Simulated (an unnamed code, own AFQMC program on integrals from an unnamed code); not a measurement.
**GeNH (singlet): AFQMC on the coupled-cluster ladder at scale of all distances = 2.383, cc-pVDZ**

Aim: compute GeNH (singlet) with auxiliary-field quantum Monte Carlo on the same integrals as coupled cluster, and set the energies side by side.

Program: unnamed code, Gaussian basis, and an in-house AFQMC program on its integrals; all values are calculated. Level of theory: cc-pVDZ, frozen cores. These are calculated values, not measurements.

To be run: PBE (unrestricted); r2SCAN (unrestricted); PBE0 (unrestricted); B3LYP (unrestricted); wB97M-V (unrestricted); B2PLYP (unrestricted); CCSD(T) on RHF; CCSDT(Q) on RHF; Phaseless AFQMC, CISD trial on RHF; Phaseless AFQMC, single-determinant trial on RHF; UHF; CCSD(T) on UHF; CCSDT(Q) on UHF; Phaseless AFQMC, CISD trial on UHF; Phaseless AFQMC, single-determinant trial on UHF; Phaseless AFQMC, CISD trial on UHF.

21 further runs of the same task are left out: 1 for a known fault of the program, 20 that didn't finish.

## 1. The geometry

The geometry derives from a PBE0/def2-TZVP stationary point (not a proven minimum). All distances are scaled together. No spin-orbit coupling is included. The filled d shell of Ge may be among the frozen orbitals whatever the setting's name suggests; the logs give the count.

3 atoms, charge 0, spin multiplicity 1.

Atoms are counted from 1 here; the program's logs count them from 0.

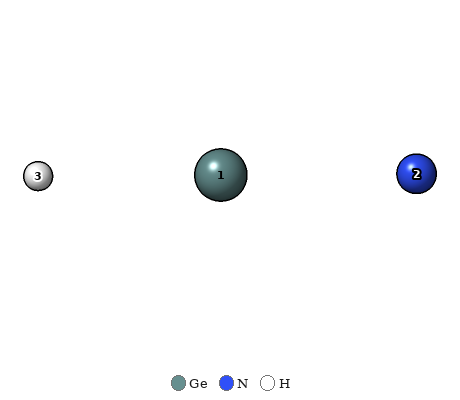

The geometry (germanium teal, nitrogen blue, hydrogen white); atoms are numbered from 1 in the order of the file.

## 2. PBE (unrestricted)

File in.yaml:

```yaml
crystal:
  periodic: [false, false, false]
  atoms:
    - {symbol: Ge, position_ang: [0.000000, 0.000000, 0.086143]}
    - {symbol: N, position_ang: [0.000000, 0.000000, -3.793786]}
    - {symbol: H, position_ang: [0.000000, 0.000000, 3.707643]}
basis:
  gaussian: {orbitals: cc-pVDZ}
magnetization: {spin_polarized: true, initial_magnetization: 0}
hamiltonian: {xc: {name: PBE}}
output: {orbitals: {seedname: orbitals}}
```

The run is started by

```sh
> dft run in.yaml --threads 1 --pin off --events-out ev --progress --plain --max-ram 1382MiB
```

Output:

```text
Functional definition: PBE
  name "PBE"
  cite "Perdew, Burke & Ernzerhof, Phys. Rev. Lett. 77, 3865 (1996) doi:10.1103/PhysRevLett.77.3865"
  parent pbe
  parameter kappa = 0.804
  parameter beta = 0.06672455060314922
  exchange = pbe_x(kappa = kappa, mu = beta*pi^2/3)
  correlation = pbe_c(beta = beta)
512 factors; integrals over basis functions are off by at most 3.4e-4 eV
mean field evaluation 1: about -57922.5662 eV, gradient 8.1e1 eV
mean field evaluation 2: about -57706.7229 eV, gradient 7.3e1 eV
mean field evaluation 4: about -57872.2313 eV, gradient 1.2e2 eV
mean field evaluation 8: about -57999.6443 eV, gradient 3.5e0 eV
mean field evaluation 16: about -58001.0931 eV, gradient 2.9e0 eV
mean field evaluation 32: about -58003.6220 eV, gradient 3.7e-5 eV
mean field evaluation 64: about -57999.8527 eV, gradient 2.9e-1 eV
mean field evaluation 96: about -58000.3857 eV, gradient 1.3e0 eV
mean field evaluation 128: about -58001.4478 eV, gradient 1.9e-4 eV
mean field evaluation 160: about -58001.0957 eV, gradient 7.6e0 eV
mean field evaluation 192: about -58001.6503 eV, gradient 9.4e-1 eV
mean field evaluation 224: about -58002.2279 eV, gradient 2.9e-1 eV
mean field evaluation 256: about -58002.2856 eV, gradient 8.3e-2 eV
mean field evaluation 288: about -58002.6591 eV, gradient 8.3e-2 eV
mean field evaluation 320: about -58002.6359 eV, gradient 2.5e-1 eV
mean field -58003.62199598 eV, -2131.5937920851 hartree, gradient 8.1e-6 eV, S^2 2.884177; 16 other end points of the search recorded, 0 dependent functions left out
reference -58003.62203193 eV, -2131.5937934061 hartree; 20, 20 occupied and 26, 26 virtual orbitals, 512 factors
Total energy: -58003.62203193 eV, -2131.5937934061 hartree
```

Run time: 20 s. Hardware: 1 thread of Arm Neoverse V1, shared host.

From the report: ⟨S²⟩ of the determinant 2.884 (pure singlet: 0.00). The determinant is far from a pure spin state, so its energy mixes those of several spin states (harmless only where they are near-degenerate, as at dissociation).

## 3. r2SCAN (unrestricted)

in.yaml, as its differences from that of step 2:

```diff
@@ -9,3 +9,2 @@
 magnetization: {spin_polarized: true, initial_magnetization: 0}
-hamiltonian: {xc: {name: PBE}}
-output: {orbitals: {seedname: orbitals}}
+hamiltonian: {xc: {name: r2SCAN}}
```

Same command.

Output (excerpt; [...] marks lines left out):

```text
Functional definition: r2SCAN
  name "r2SCAN"
  cite "Furness, Kaplan, Ning, Perdew & Sun, J. Phys. Chem. Lett. 11, 8208 (2020) doi:10.1021/acs.jpclett.0c02405"
  cite "Furness, Kaplan, Ning, Perdew & Sun, J. Phys. Chem. Lett. 11, 9248 (2020) doi:10.1021/acs.jpclett.0c03077"
  parent r2scan
[...]
512 factors; integrals over basis functions are off by at most 3.4e-4 eV
[...]
mean field -58013.12805184 eV, -2131.9431331947 hartree, gradient 2.6e-6 eV, S^2 2.977375; 23 other end points of the search recorded, 0 dependent functions left out
reference -58013.12806297 eV, -2131.9431336035 hartree; 20, 20 occupied and 26, 26 virtual orbitals, 512 factors
Total energy: -58013.12806297 eV, -2131.9431336035 hartree
```

Wall time 57 s (1 thread of Arm Neoverse V1, shared host).

From the report: ⟨S²⟩ of the determinant 2.977 (pure singlet: 0.00). The determinant is far from a pure spin state, so its energy mixes those of several spin states (harmless only where they are near-degenerate, as at dissociation).

## 4. PBE0 (unrestricted)

in.yaml, as its differences from that of step 3:

```diff
@@ -9,2 +9,3 @@
 magnetization: {spin_polarized: true, initial_magnetization: 0}
-hamiltonian: {xc: {name: r2SCAN}}
+hamiltonian: {xc: {name: PBE0}}
+output: {orbitals: {seedname: orbitals}}
```

The command is unchanged.

Output (excerpt; [...] marks lines left out):

```text
Functional definition: PBE0
  name "PBE0"
  cite "Adamo & Barone, J. Chem. Phys. 110, 6158 (1999) doi:10.1063/1.478522"
  cite "Perdew, Burke & Ernzerhof, Phys. Rev. Lett. 77, 3865 (1996) doi:10.1103/PhysRevLett.77.3865"
  parent pbe
[...]
512 factors; integrals over basis functions are off by at most 3.4e-4 eV
[...]
mean field -58005.43967975 eV, -2131.6605907316 hartree, gradient 1.6e-6 eV, S^2 2.995322; 11 other end points of the search recorded, 0 dependent functions left out
reference -58005.43970632 eV, -2131.6605917081 hartree; 20, 20 occupied and 26, 26 virtual orbitals, 512 factors
Total energy: -58005.43970632 eV, -2131.6605917081 hartree
```

It took 29 s on 1 thread of Arm Neoverse V1, shared host.

From the report: ⟨S²⟩ of the determinant 2.995 (pure singlet: 0.00). The determinant is far from a pure spin state, so its energy mixes those of several spin states (harmless only where they are near-degenerate, as at dissociation).

## 5. B3LYP (unrestricted)

in.yaml, as its differences from that of step 4:

```diff
@@ -9,3 +9,2 @@
 magnetization: {spin_polarized: true, initial_magnetization: 0}
-hamiltonian: {xc: {name: PBE0}}
-output: {orbitals: {seedname: orbitals}}
+hamiltonian: {xc: {name: B3LYP}}
```

The command is unchanged.

Output (excerpt; [...] marks lines left out):

```text
Functional definition: B3LYP
  name "B3LYP"
  cite "Stephens, Devlin, Chabalowski & Frisch, J. Phys. Chem. 98, 11623 (1994) doi:10.1021/j100096a001"
  cite "Becke, Phys. Rev. A 38, 3098 (1988) doi:10.1103/PhysRevA.38.3098"
  cite "Lee, Yang & Parr, Phys. Rev. B 37, 785 (1988) doi:10.1103/PhysRevB.37.785"
  cite "Vosko, Wilk & Nusair, Can. J. Phys. 58, 1200 (1980) doi:10.1139/p80-159"
[...]
512 factors; integrals over basis functions are off by at most 3.4e-4 eV
[...]
mean field -58015.48348099 eV, -2132.0296936193 hartree, gradient 2.0e-6 eV, S^2 2.948019; 16 other end points of the search recorded, 0 dependent functions left out
reference -58015.48370995 eV, -2132.0297020335 hartree; 20, 20 occupied and 26, 26 virtual orbitals, 512 factors
Total energy: -58015.48370995 eV, -2132.0297020335 hartree
```

Wall time 24 s (1 thread of Arm Neoverse V1, shared host).

From the report: ⟨S²⟩ of the determinant 2.948 (pure singlet: 0.00). The determinant is far from a pure spin state, so its energy mixes those of several spin states (harmless only where they are near-degenerate, as at dissociation).

## 6. wB97M-V (unrestricted)

in.yaml, as its differences from that of step 5:

```diff
@@ -9,2 +9,3 @@
 magnetization: {spin_polarized: true, initial_magnetization: 0}
-hamiltonian: {xc: {name: B3LYP}}
+hamiltonian: {xc: {name: wB97M-V}}
+output: {orbitals: {seedname: orbitals}}
```

The command is unchanged.

Output (excerpt; [...] marks lines left out):

```text
Functional definition: wB97M-V
  name "wB97M-V"
  cite "Mardirossian & Head-Gordon, J. Chem. Phys. 144, 214110 (2016) doi:10.1063/1.4952647"
  cite "Becke, J. Chem. Phys. 107, 8554 (1997) doi:10.1063/1.475007"
  cite "Vydrov & Van Voorhis, J. Chem. Phys. 133, 244103 (2010) doi:10.1063/1.3521275"
  # Of w^i u^j: cxij and so on, Table III.
[...]
  gx(w, u) = 1 - cx + cx01*u + cx10*w
  gss(w, u) = css00 + css04*u^4 + css10*w + css20*w^2 + css43*w^4*u^3
  gos(w, u) = cos00 + cos10*w + (cos20 + cos21*u)*w^2 + (cos60 + cos61*u)*w^6
[...]
      + integral(e_c_pw_mod_opposite_spin*gos(b97_w_opposite, b97_u_opposite)) + vv10(b, c)
512 factors; integrals over basis functions are off by at most 3.4e-4 eV
132 factors; integrals over basis functions are off by at most 7.2e-5 eV
[...]
mean field -58010.61431634 eV, -2131.8507551189 hartree, gradient 7.4e-6 eV, S^2 3.001521; 3 other end points of the search recorded, 0 dependent functions left out
reference -58010.61434831 eV, -2131.8507562936 hartree; 20, 20 occupied and 26, 26 virtual orbitals, 512 factors
Total energy: -58010.61434831 eV, -2131.8507562936 hartree
```

Run time: 65 s. Hardware: 1 thread of Arm Neoverse V1, shared host.

From the report: ⟨S²⟩ of the determinant 3.002 (pure singlet: 0.00). The determinant is far from a pure spin state, so its energy mixes those of several spin states (harmless only where they are near-degenerate, as at dissociation).

## 7. B2PLYP (unrestricted)

in.yaml, as its differences from that of step 6:

```diff
@@ -9,3 +9,3 @@
 magnetization: {spin_polarized: true, initial_magnetization: 0}
-hamiltonian: {xc: {name: wB97M-V}}
-output: {orbitals: {seedname: orbitals}}
+hamiltonian: {xc: {name: B2PLYP}}
+correlation: {electrons: outside_noble_gas}
```

The command is unchanged.

Output (excerpt; [...] marks lines left out):

```text
Functional definition: B2PLYP
  name "B2PLYP"
  cite "Grimme, J. Chem. Phys. 124, 034108 (2006) doi:10.1063/1.2148954"
  cite "Becke, Phys. Rev. A 38, 3098 (1988) doi:10.1103/PhysRevA.38.3098"
  cite "Lee, Yang & Parr, Phys. Rev. B 37, 785 (1988) doi:10.1103/PhysRevB.37.785"
[...]
512 factors; integrals over basis functions are off by at most 3.4e-4 eV
[...]
mean field -58000.74938590 eV, -2131.4882256120 hartree, gradient 1.3e-8 eV, S^2 3.004595; 6 other end points of the search recorded, 0 dependent functions left out
15 core orbitals not correlated: weight in the atoms' cores, before any rotation towards them, 1.000 or more for the frozen orbitals, at most 0.000 for the correlated occupied ones
reference -58000.74952755 eV, -2131.4882308174 hartree; 5, 5 occupied and 26, 26 virtual orbitals, 512 factors
second order -3.68652999 eV of doubles, -0.00000000 eV of singles
Total energy: -58001.74489065 eV, -2131.5248097366 hartree
```

Run time: 18 s. Hardware: 1 thread of Arm Neoverse V1, shared host.

From the report: ⟨S²⟩ of the determinant 3.005 (pure singlet: 0.00). The determinant is far from a pure spin state, so its energy mixes those of several spin states (harmless only where they are near-degenerate, as at dissociation).

## 8. CCSD(T) on RHF

in.yaml, as its differences from that of step 7:

```diff
@@ -8,4 +8,3 @@
   gaussian: {orbitals: cc-pVDZ}
-magnetization: {spin_polarized: true, initial_magnetization: 0}
-hamiltonian: {xc: {name: B2PLYP}}
-correlation: {electrons: outside_noble_gas}
+magnetization: {spin_polarized: false}
+correlation: {method: ccsd_t, electrons: outside_noble_gas, hamiltonian_folder: ham}
```

Launched as before.

Output (excerpt; [...] marks lines left out):

```text
Functional definition: HF
  name "HF"
  cite "Fock, Z. Phys. 61, 126 (1930) doi:10.1007/BF01340294"
  parent pbe
[...]
512 factors; integrals over basis functions are off by at most 3.4e-4 eV
[...]
mean field -57954.32863785 eV, -2129.7822945860 hartree, gradient 6.2e-7 eV, S^2 0.000000; 43 other end points of the search recorded, 0 dependent functions left out; unrestricted orbitals would lower it
[...]
determinant -57954.32863785 eV, -2129.7822945860 hartree, with singles and doubles -57963.36328572 eV, -2130.1143117713 hartree
determinant -57954.32752035 eV, -2129.7822535187 hartree, with singles and doubles -57963.36480185 eV, -2130.1143674882 hartree
determinant -57954.30694267 eV, -2129.7814973031 hartree, with singles and doubles -57962.60865412 eV, -2130.0865795717 hartree
determinant -57954.04141704 eV, -2129.7717394160 hartree, with singles and doubles -57963.27619427 eV, -2130.1111112196 hartree
[...]
determinant -57951.79377481 eV, -2129.6891400877 hartree, with singles and doubles -57964.41907471 eV, -2130.1531113010 hartree
determinant -57952.07419691 eV, -2129.6994454096 hartree, with no singles and doubles
[...]
unrestricted determinant -57965.22144312 eV, -2130.1825977963 hartree, S^2 3.0125
15 core orbitals not correlated: weight in the atoms' cores, before any rotation towards them, 1.000 or more for the frozen orbitals, at most 0.000 for the correlated occupied ones
reference -57953.42651041 eV, -2129.7491420140 hartree; 5, 5 occupied and 26, 26 virtual orbitals, 512 factors
second order -9.21165941 eV of doubles, -0.00000000 eV of singles
cycle   1  -6.90270611 eV  change    -2.0e0 eV  update   1.8e-1
[...]
cycle  40  -12.00506594 eV  change    6.1e-6 eV  update   5.9e-7
perturbative correction -2.67752139 eV, -0.0983970962 hartree
WARN: these amplitudes may be one of several solutions (largest doubles amplitude 1.03, level shift 9.99 eV)
WARN: in the space of 8 natural orbitals, full CI finds another state of this spin 2.108 eV below this run's state, or below the method's energy where it doesn't find this run's state
Total energy: -57968.10909773 eV, -2130.2887171462 hartree
```

Run time: 28 s. Hardware: 1 thread of Arm Neoverse V1, shared host.

From the report: correlation -14.6826 eV; T1 0.120; largest double amplitude 1.03. The report flags that the cluster equations may have other roots.

This run also writes the integrals to the folder ham.

## 9. CCSDT(Q) on RHF

in.yaml, as its differences from that of step 8:

```diff
@@ -9,2 +9,2 @@
 magnetization: {spin_polarized: false}
-correlation: {method: ccsd_t, electrons: outside_noble_gas, hamiltonian_folder: ham}
+correlation: {method: ccsdt_q, electrons: outside_noble_gas}
```

Launched as before.

Output (excerpt; [...] marks lines left out):

```text
Functional definition: HF
  name "HF"
  cite "Fock, Z. Phys. 61, 126 (1930) doi:10.1007/BF01340294"
  parent pbe
[...]
806 factors; integrals over basis functions are off by at most 1.7e-7 eV
[...]
mean field -57954.32864108 eV, -2129.7822947048 hartree, gradient 5.8e-9 eV, S^2 0.000000; 42 other end points of the search recorded, 0 dependent functions left out; unrestricted orbitals would lower it
[...]
determinant -57954.32864108 eV, -2129.7822947048 hartree, with singles and doubles -57963.36327812 eV, -2130.1143114923 hartree
determinant -57954.32752657 eV, -2129.7822537474 hartree, with singles and doubles -57963.36488082 eV, -2130.1143703904 hartree
determinant -57954.30695141 eV, -2129.7814976242 hartree, with singles and doubles -57962.60869522 eV, -2130.0865810820 hartree
determinant -57954.04144404 eV, -2129.7717404083 hartree, with singles and doubles -57963.27624457 eV, -2130.1111130683 hartree
determinant -57953.90136382 eV, -2129.7665925551 hartree, with singles and doubles -57959.74723621 eV, -2129.9814244028 hartree
[...]
determinant -57951.79384949 eV, -2129.6891428322 hartree, with singles and doubles -57964.41911865 eV, -2130.1531129159 hartree
unrestricted determinant -57965.22145548 eV, -2130.1825982508 hartree, S^2 3.0125
15 core orbitals not correlated: weight in the atoms' cores, before any rotation towards them, 1.000 or more for the frozen orbitals, at most 0.000 for the correlated occupied ones
reference -57953.87790187 eV, -2129.7657303444 hartree; 5, 5 occupied and 26, 26 virtual orbitals, 806 factors
second order -8.79599648 eV of doubles, -0.00000000 eV of singles
cycle   1  -6.86995072 eV  change    -2.0e0 eV  update   1.8e-1
[...]
cycle 114  -13.22631929 eV  change    1.3e-7 eV  update   2.5e-7
perturbative correction 2.02597340 eV, 0.0744531492 hartree
WARN: these amplitudes may be one of several solutions (largest doubles amplitude 1.10, level shift 9.65 eV)
WARN: in the space of 8 natural orbitals, full CI finds another state of this spin 3.698 eV below this run's state, or below the method's energy where it doesn't find this run's state
WARN: the method's energy lies above the unrestricted determinant's, so it is not that of the lowest state
Total energy: -57965.07824776 eV, -2130.1773354639 hartree
```

It took 45 s on 1 thread of Arm Neoverse V1, shared host.

From the report: correlation -11.2003 eV; T1 0.121; largest double amplitude 1.10. The report flags that the cluster equations may have other roots.

## 10. Phaseless AFQMC, CISD trial on RHF

It reads the integrals that the CCSD(T) run on this determinant wrote.

The run is started by

```sh
> afqmc ham --method phaseless --trial cisd --walkers 60 --populations 1 --least-time 40 --time-step 0.005 --steps-per-block 50 --equilibration-blocks 40 --max-blocks 300 --target-error 0.00076 --factor-cut 1e-05 --seed 4023 --release-times 0.24,0.51,0.99,1.62,2.4 --release-step 0.03 --release-every 4 --taylor-order 6
```

Output:

```text
orbitals 31  electrons 5 5  factors 173 of 512
reference energy -2129.74914201 Eh
CCSD correlation -0.44117471 Eh in 35 cycles, weight of the determinant in the CISD state 0.3087
energy of the start -2130.190317 Eh
 block  time / (1/Eh)  mean weight  energy / Eh
     1     0.250  0.9997  -2130.174862
     2     0.500  0.9993  -2130.170055
     3     0.750  0.9987  -2130.168629
     4     1.000  0.9996  -2130.166020
     5     1.250  0.9989  -2130.162912
     6     1.500  0.9977  -2130.163093
     7     1.750  0.9998  -2130.165080
     8     2.000  1.0003  -2130.165201
     9     2.250  0.9996  -2130.159885
    10     2.500  1.0013  -2130.156217
    17     4.250  1.0012  -2130.175581
    25     6.250  0.9977  -2130.148403
    33     8.250  0.9976  -2130.161176
    41    10.250  0.9981  -2130.187818
    49    12.250  0.9992  -2130.139045
    57    14.250  1.0006  -2130.197212
    65    16.250  1.0001  -2130.117068
    73    18.250  0.9999  -2130.140367
    81    20.250  1.0031  -2130.197488
    89    22.250  1.0028  -2130.181284
    97    24.250  1.0007  -2130.156038
   105    26.250  1.0009  -2130.187364
   113    28.250  1.0031  -2130.142957
   121    30.250  0.9955  -2130.206590
   129    32.250  1.0048  -2130.301745
   137    34.250  0.9960  -2130.206190
   145    36.250  1.0004  -2130.108722
   153    38.250  1.0008  -2130.172553
   161    40.250  0.9995  -2130.123422
   169    42.250  1.0005  -2130.151279
   177    44.250  0.9974  -2130.151975
   185    46.250  1.0000  -2130.151945
   193    48.250  0.9898  -2130.139283
   201    50.250  0.9962  -2130.119158
   209    52.250  0.9993  -2130.138770
   217    54.250  1.0020  -2130.167649
   225    56.250  1.0000  -2130.161852
   233    58.250  1.0024  -2130.192902
   241    60.250  0.9922  -2130.170846
   249    62.250  1.0022  -2130.107891
   257    64.250  1.0030  -2130.131037
   265    66.250  1.0021  -2130.177292
   273    68.250  0.9970  -2130.142301
   281    70.250  0.9966  -2130.133593
   289    72.250  1.0008  -2130.100329
   297    74.250  1.0004  -2130.227188
   305    76.250  1.0012  -2130.178796
   313    78.250  0.9989  -2130.129218
   321    80.250  1.0011  -2130.160322
   329    82.250  0.9893  -2130.176483
   337    84.250  0.9980  -2130.207052
blocks merged  error / Eh  count
     1  0.001882  300
     2  0.002234  150
     4  0.002836  75
     8  0.003618  37
    16  0.004445  18
    32  0.004572  9
released: time / (1/Eh)  energy / Eh  error  mean overlap
  0.24  -2130.164897  0.004302  0.9889
  0.51  -2130.168351  0.005346  0.9920
  0.99  -2130.180378  0.006273  1.0095
  1.62  -2130.192666  0.010109  1.0205
  2.40  -2130.184175  0.018093  1.0659
energy -2130.159548 +/- 0.004445 Eh
```

Hardware: 1 thread of Arm Neoverse V1, shared host.

Energy -57964.5942 ± 0.1210 eV. The run doesn't count as converged. Caveats: constraint bias not in the error; error above the target; lower state; other roots.

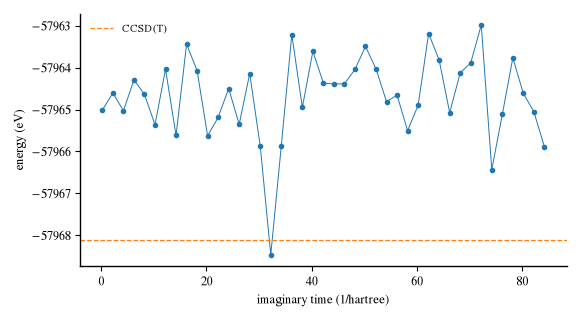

Block energies along the walk.

(Continued in part 2 of 2.)
